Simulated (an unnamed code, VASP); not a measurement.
**Cross-check of CsAu between VASP and the unnamed code**

One calculation is typed for both programs; each brings its own data sets and cutoff. How far apart do they land? The cell comes out of the VASP series on this material, whose earlier steps may have relaxed, scaled or displaced it; both programs get it as it stands.

Main program and level: unnamed code; plane waves, with VASP 6.6.1 beside it; relaxation of cell and atoms at r2SCAN with rVV10.

### 1. Set-up

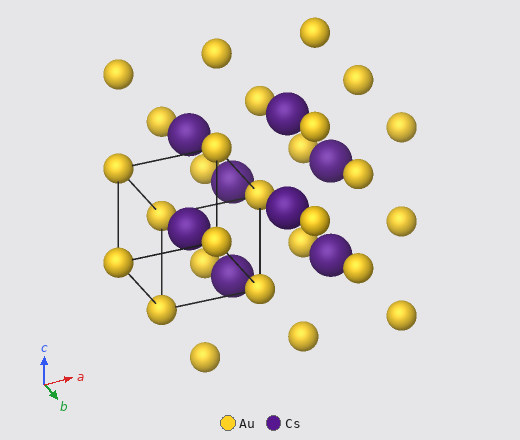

Start, viewed from a free direction; gold yellow, caesium purple. 2×2×2 cells are drawn. Some periodic images of atoms are drawn too.

Structure file:

```cif
data_structure
_symmetry_space_group_name_H-M 'Pm-3m'
_symmetry_Int_Tables_number 221
_cell_length_a 4.2053
_cell_length_b 4.2053
_cell_length_c 4.2053
_cell_angle_alpha 90.000
_cell_angle_beta 90.000
_cell_angle_gamma 90.000
_cell_volume 74.37
loop_
_atom_site_label
_atom_site_type_symbol
_atom_site_symmetry_multiplicity
_atom_site_Wyckoff_symbol
_atom_site_fract_x
_atom_site_fract_y
_atom_site_fract_z
_atom_site_occupancy
Au1 Au 1 a 0.00000 0.00000 0.00000 1
Cs1 Cs 1 b 0.50000 0.50000 0.50000 1
```

### 2. VASP: relaxation of cell and atoms, r2SCAN with rVV10

The relaxed volume is the usual yardstick between codes: its relative difference is about their pressure difference at one cell divided by the bulk modulus.

Lines of VASP's logs that name or quote its potential files are left out.

INCAR reads:

```
SYSTEM = CsAu
PREC = Accurate
ENCUT = 450
EDIFF = 1E-06
NELM = 100
ISMEAR = 1
SIGMA = 0.15
LREAL = .FALSE.
ALGO = Normal
METAGGA = R2SCAN
LUSE_VDW = .TRUE.
IVDW_NL = 2
BPARAM = 11.95
CPARAM = 0.0093
LASPH = .TRUE.
NBANDS = 16
LORBIT = 11
LWAVE = .FALSE.
LCHARG = .FALSE.
KPAR = 4
IBRION = 2
NSW = 50
ISIF = 3
EDIFFG = -0.006
```

POSCAR reads:

```
CsAu
1.0
    4.2052538032      0.0000000000      0.0000000000
    0.0000000000      4.2052538032      0.0000000000
    0.0000000000      0.0000000000      4.2052538032
Au Cs
1 1
Direct
    0.0000000000      0.0000000000      0.0000000000
    0.5000000000      0.5000000000      0.5000000000
```

KPOINTS reads:

```
Automatic mesh
0
Gamma
10 10 10
0 0 0
```

PAW data sets: Au and Cs_sv (PBE family, release 64).

Command:

```console
mpirun -np 4 vasp_std
```

Numbers of over 12 decimals in the logs are rounded to 6 here.

Output:

```text
[banner, memory and clock lines left out]
running    4 mpi-ranks, on    1 nodes
 distrk:  each k-point on    1 cores,    4 groups
 distr:  one band on    1 cores,    1 groups

 POSCAR found type information on POSCAR AuCs
 POSCAR found :  2 types and       2 ions
|                                                                             |
|               ----> ADVICE to this user running VASP <----                  |
|                                                                             |
|     You have switched on vdW-DFT.                                           |
|     This routine was written and supplied by Jiri Klimes. We recommend      |
|     that you carefully read and cite the following publications:            |
|       J. Klimes, D.R. Bowler, A. Michelides                                 |
|          J. Phys.: Cond Matt. 22 022201 (2010)                              |
|       J. Klimes, D.R. Bowler, A. Michelides                                 |
|          Phys. Rev. B. 83, 195131 (2011)                                    |
|     and references therein.                                                 |
|                                                                             |

|                                                                             |
|               ----> ADVICE to this user running VASP <----                  |
|                                                                             |
|     You enforced a specific xc type in the INCAR file but a different       |
|     [... a line on the potential file left out ...]
|     I HOPE YOU KNOW WHAT YOU ARE DOING!                                     |
|                                                                             |

 LDA part: xc-table for (None), standard interpolation
 POSCAR, INCAR and KPOINTS ok, starting setup
 FFT: planning ... GRIDC
 FFT: planning ... GRID_SOFT
 FFT: planning ... GRID
 WAVECAR not read
 entering main loop
       N       E                     dE             d eps       ncg     rms          rms(c)
Total rVV10 correction in eV:      0.6895574    26.3583802
Total rVV10 correction in eV:      0.6895574    26.3583802
Total rVV10 correction in eV:      0.6895574    26.3583802
Total rVV10 correction in eV:      0.6895574    26.3583802
DAV:   1     0.298450956850E+02    0.29845E+02   -0.82942E+03  1824   0.967E+02
DAV:   2    -0.770623071544E+02   -0.10691E+03   -0.10124E+03  2344   0.199E+02
DAV:   3    -0.817529892000E+02   -0.46907E+01   -0.46817E+01  2248   0.439E+01
DAV:   4    -0.817841928646E+02   -0.31204E-01   -0.31202E-01  2248   0.390E+00
DAV:   5    -0.817844932223E+02   -0.30036E-03   -0.30035E-03  2280   0.379E-01    0.329E+00
Total rVV10 correction in eV:      0.6834669    26.3583806
Total rVV10 correction in eV:      0.6834669    26.3583806
Total rVV10 correction in eV:      0.6834669    26.3583806
Total rVV10 correction in eV:      0.6834669    26.3583806
DAV:   6    -0.757156735053E+02    0.60688E+01   -0.32684E+00  1880   0.136E+01    0.250E+00
Total rVV10 correction in eV:      0.6884406    26.3583807
Total rVV10 correction in eV:      0.6884406    26.3583807
Total rVV10 correction in eV:      0.6884406    26.3583807
Total rVV10 correction in eV:      0.6884406    26.3583807
DAV:   7    -0.756506671344E+02    0.65006E-01   -0.14543E-01  2256   0.265E+00    0.107E+00
Total rVV10 correction in eV:      0.6979972    26.3583807
Total rVV10 correction in eV:      0.6979972    26.3583807
Total rVV10 correction in eV:      0.6979972    26.3583807
Total rVV10 correction in eV:      0.6979972    26.3583807
DAV:   8    -0.756379311305E+02    0.12736E-01   -0.24178E-01  2176   0.306E+00    0.798E-01
Total rVV10 correction in eV:      0.6981243    26.3583807
Total rVV10 correction in eV:      0.6981243    26.3583807
Total rVV10 correction in eV:      0.6981243    26.3583807
Total rVV10 correction in eV:      0.6981243    26.3583807
DAV:   9    -0.756322132437E+02    0.57179E-02   -0.30460E-02  1856   0.127E+00    0.197E-01
Total rVV10 correction in eV:      0.6978793    26.3583807
Total rVV10 correction in eV:      0.6978793    26.3583807
Total rVV10 correction in eV:      0.6978793    26.3583807
Total rVV10 correction in eV:      0.6978793    26.3583807
DAV:  10    -0.756333268454E+02   -0.11136E-02   -0.17302E-02  2056   0.903E-01    0.319E-01
Total rVV10 correction in eV:      0.6987421    26.3583807
Total rVV10 correction in eV:      0.6987421    26.3583807
Total rVV10 correction in eV:      0.6987421    26.3583807
Total rVV10 correction in eV:      0.6987421    26.3583807
DAV:  11    -0.756321816109E+02    0.11452E-02   -0.55148E-03  1904   0.489E-01    0.175E-02
Total rVV10 correction in eV:      0.6987055    26.3583807
Total rVV10 correction in eV:      0.6987055    26.3583807
Total rVV10 correction in eV:      0.6987055    26.3583807
Total rVV10 correction in eV:      0.6987055    26.3583807
DAV:  12    -0.756321975177E+02   -0.15907E-04   -0.10693E-04  2088   0.598E-02    0.601E-03
Total rVV10 correction in eV:      0.6987020    26.3583807
Total rVV10 correction in eV:      0.6987020    26.3583807
Total rVV10 correction in eV:      0.6987020    26.3583807
Total rVV10 correction in eV:      0.6987020    26.3583807
DAV:  13    -0.756321971572E+02    0.36050E-06   -0.90694E-07  1880   0.686E-03
Total rVV10 correction in eV:      0.6987371    26.3583807
Total rVV10 correction in eV:      0.6987371    26.3583807
Total rVV10 correction in eV:      0.6987371    26.3583807
Total rVV10 correction in eV:      0.6987371    26.3583807
Total rVV10 correction in eV:      0.6987148    26.3583807
Total rVV10 correction in eV:      0.6987148    26.3583807
Total rVV10 correction in eV:      0.6987148    26.3583807
Total rVV10 correction in eV:      0.6987148    26.3583807
   1 F= -.75632197E+02 E0= -.75632200E+02  d E =-.756322E+02
 curvature:   0.00 expect dE= 0.000E+00 dE for cont linesearch  0.000E+00
 trial: gam= 0.00000 g(F)=  0.000E+00 g(S)=  0.424E-04 ort = 0.000E+00 (trialstep = 0.100E+01)
 search vector abs. value=  0.424E-04
 bond charge predicted
       N       E                     dE             d eps       ncg     rms          rms(c)
Total rVV10 correction in eV:      0.6986563    26.3583807
Total rVV10 correction in eV:      0.6986563    26.3583807
Total rVV10 correction in eV:      0.6986563    26.3583807
Total rVV10 correction in eV:      0.6986563    26.3583807
DAV:   1    -0.756327695393E+02   -0.57202E-03   -0.10719E-02  1800   0.782E-01    0.159E-01
Total rVV10 correction in eV:      0.6991813    26.3583807
Total rVV10 correction in eV:      0.6991813    26.3583807
Total rVV10 correction in eV:      0.6991813    26.3583807
Total rVV10 correction in eV:      0.6991813    26.3583807
DAV:   2    -0.756322356323E+02    0.53391E-03   -0.18914E-03  1824   0.298E-01    0.445E-02
Total rVV10 correction in eV:      0.6992815    26.3583807
Total rVV10 correction in eV:      0.6992815    26.3583807
Total rVV10 correction in eV:      0.6992815    26.3583807
Total rVV10 correction in eV:      0.6992815    26.3583807
DAV:   3    -0.756322125436E+02    0.23089E-04   -0.66045E-05  1920   0.521E-02    0.315E-02
Total rVV10 correction in eV:      0.6993620    26.3583807
Total rVV10 correction in eV:      0.6993620    26.3583807
Total rVV10 correction in eV:      0.6993620    26.3583807
Total rVV10 correction in eV:      0.6993620    26.3583807
DAV:   4    -0.756322010319E+02    0.11512E-04   -0.32689E-05  1976   0.286E-02    0.435E-03
Total rVV10 correction in eV:      0.6993832    26.3583807
Total rVV10 correction in eV:      0.6993832    26.3583807
Total rVV10 correction in eV:      0.6993832    26.3583807
Total rVV10 correction in eV:      0.6993832    26.3583807
DAV:   5    -0.756321993122E+02    0.17197E-05   -0.31674E-06  1888   0.132E-02    0.464E-03
Total rVV10 correction in eV:      0.6993844    26.3583807
Total rVV10 correction in eV:      0.6993844    26.3583807
Total rVV10 correction in eV:      0.6993844    26.3583807
Total rVV10 correction in eV:      0.6993844    26.3583807
DAV:   6    -0.756321986756E+02    0.63658E-06   -0.35510E-07  1000   0.422E-03
Total rVV10 correction in eV:      0.6993849    26.3583807
Total rVV10 correction in eV:      0.6993849    26.3583807
Total rVV10 correction in eV:      0.6993849    26.3583807
Total rVV10 correction in eV:      0.6993849    26.3583807
Total rVV10 correction in eV:      0.6993862    26.3583807
Total rVV10 correction in eV:      0.6993862    26.3583807
Total rVV10 correction in eV:      0.6993862    26.3583807
Total rVV10 correction in eV:      0.6993862    26.3583807
   2 F= -.75632199E+02 E0= -.75632202E+02  d E =-.151845E-05
 trial-energy change:   -0.000002  1 .order   -0.000015   -0.000042    0.000012
 step:   0.4152(harm=  0.7741)  dis= 0.00000  next Energy=   -75.632205 (dE=-0.784E-05)
 reached required accuracy - stopping structural energy minimisation
```

OUTCAR, selected parts (step 2):

```text
ion  position               nearest neighbor table
   1  0.000  0.000  0.000-
   2  0.500  0.500  0.500-

  LATTYP: Found a simple cubic cell.
 ALAT       =     4.2052538032

 Subroutine GETGRP returns: Found 48 space group operations
 (whereof 48 operations were pure point group operations)

The static configuration has the point symmetry O_h .

 Found     56 irreducible k-points:

   k-points           NKPTS =     56   k-points in BZ     NKDIM =     56   number of bands    NBANDS=     16

   dimension x,y,z NGX =    30 NGY =   30 NGZ =   30
   dimension x,y,z NGXF=    60 NGYF=   60 NGZF=   60

   ENCUT  =  450.0 eV  33.07 Ry    5.75 a.u.   7.27  7.27  7.27*2*pi/ulx,y,z

   NELECT =      20.0000    total number of electrons

 k-points in reciprocal lattice and weights: Automatic mesh
   0.00000000  0.00000000  0.00000000       0.001
   0.10000000  0.00000000  0.00000000       0.006
   0.20000000  0.00000000  0.00000000       0.006
   0.30000000  0.00000000  0.00000000       0.006
   0.40000000  0.00000000  0.00000000       0.006
   0.50000000  0.00000000  0.00000000       0.003
   0.10000000  0.10000000  0.00000000       0.012
   0.20000000  0.10000000  0.00000000       0.024
   0.30000000  0.10000000  0.00000000       0.024
[...]
0.50000000  0.50000000  0.40000000       0.006
   0.50000000  0.50000000  0.50000000       0.001

 average (electrostatic) potential at core
       1 -74.9281       2 -54.4287

 E-fermi :   2.2084

 k-point     1 :       0.0000    0.0000    0.0000
  band No.  band energies     occupation
    ...
      6      -0.6562      2.00000
      7      -0.6562      2.00000
      8      -0.2024      2.00000
      9      -0.2024      2.00000
     10      -0.2024      2.00000
     11       6.3635      0.00000
     12       6.3635      0.00000
     13       9.1502      0.00000
     14       9.1502      0.00000
     15       9.1502      0.00000
    ...

 k-point     2 :       0.1000    0.0000    0.0000
  band No.  band energies     occupation
    ...
      6      -0.6461      2.00000
      7      -0.6093      2.00000
      8      -0.2001      2.00000
      9      -0.2001      2.00000
     10      -0.1989      2.00000
     11       6.3372      0.00000
     12       6.3586      0.00000
     13       8.7168      0.00000
     14       8.7381      0.00000
     15       8.7381      0.00000
    ...

 k-point     3 :       0.2000    0.0000    0.0000
  band No.  band energies     occupation
    ...
      6      -0.5272      2.00000
      7      -0.4543      2.00000
      8      -0.1932      2.00000
      9      -0.1932      2.00000
     10      -0.1897      2.00000
     11       5.8567      0.00000
     12       6.3450      0.00000
     13       8.0321      0.00000
     14       8.0321      0.00000
     15       8.5815      0.00000
    ...

  Total       -0.0070662     -0.0070662     -0.0070662      0.0000000      0.0000000      0.0000000
  in kB       -0.1519714     -0.1519714     -0.1519714      0.0000000      0.0000000      0.0000000
  external PRESSURE =      -0.1519714 kB  Pullay stress =       0.0000000 kB

  energy-cutoff  :      450.00
  volume of cell :       74.50
      direct lattice vectors                 reciprocal lattice vectors
     4.207709736  0.000000000 -0.000000000     0.237658979 -0.000000000  0.000000000
     0.000000000  4.207709736  0.000000000    -0.000000000  0.237658979 -0.000000000
     0.000000000  0.000000000  4.207709736     0.000000000 -0.000000000  0.237658979

 POSITION                                       TOTAL-FORCE (eV/Angst)
 -----------------------------------------------------------------------------------
      0.00000      0.00000      0.00000         0.000000     -0.000000      0.000000
      2.10385      2.10385      2.10385        -0.000000      0.000000      0.000000
 -----------------------------------------------------------------------------------
    total drift:                               -0.000000     -0.000000     -0.000000

  FREE ENERGIE OF THE ION-ELECTRON SYSTEM (eV)
  ---------------------------------------------------
  free  energy   TOTEN  =       -75.6321986756 eV

  energy  without entropy=      -75.6322075219  energy(sigma->0) =      -75.63220162

 reached required accuracy - stopping structural energy minimisation

 total charge
# of ion       s       p       d       tot
------------------------------------------
    1        0.849   0.019   8.821   9.688
    2        1.861   4.681   0.050   6.592
--------------------------------------------------
tot          2.710   4.700   8.871  16.281

[... 3 further parts left out ...]
```

(Continued in part 2 of 2.)

[Lines on the potential files, build, host, timing and source positions are cut from VASP's logs without a mark.]

[Logs are printed without paths, hosts, clocks, repeated set-up lines and the standing remarks that a program may print on its own settings, such as how far it seeks lower states.]

[Hosts, paths, dates, database ids (printed as entryN), source tags and the programs' standing remarks are cut or masked in the printed files.]
